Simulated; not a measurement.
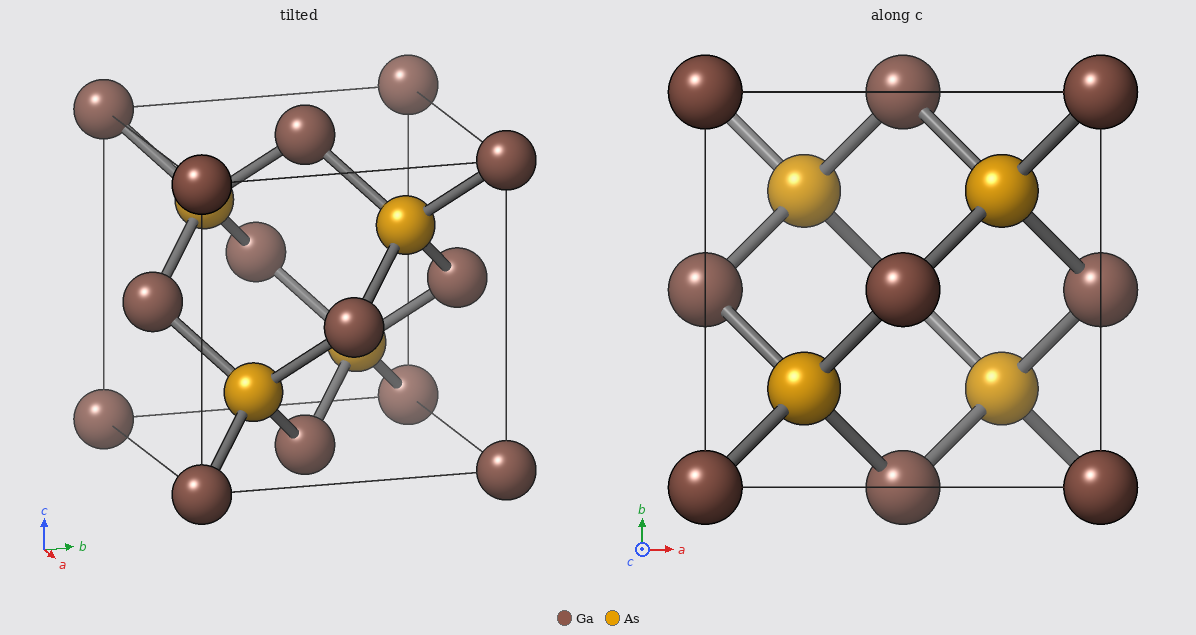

The figure gives a ball-and-stick picture of the atoms, viewed slightly off an axis and along the c axis. The parallelepiped is the conventional unit cell.

Bond cut-offs: As–Ga up to 3.08 Å (cut-off distances).

Q: Find the formula by counting the atoms in the cell.

A: GaAs. The cell holds 4 Ga, 4 As, counting shared atoms by their share.

Q: Which known structure type is this?

A: Zinc blende (sphalerite type).

Q: What lies around As?

A: Each As has four Ga in a tetrahedral arrangement.

Provenance: a structure as deposited in the Crystallography Open Database. Earlier steps of the study may have refined or changed the cell and positions. It was the input of a calculation with the program.

The run behind this (2 atoms in its input) took 5.4 s (wall time) on one thread of AMD EPYC 9R14 (Zen 4), with a peak memory of 0.47 GiB. The host was shared, and the program was a development build.
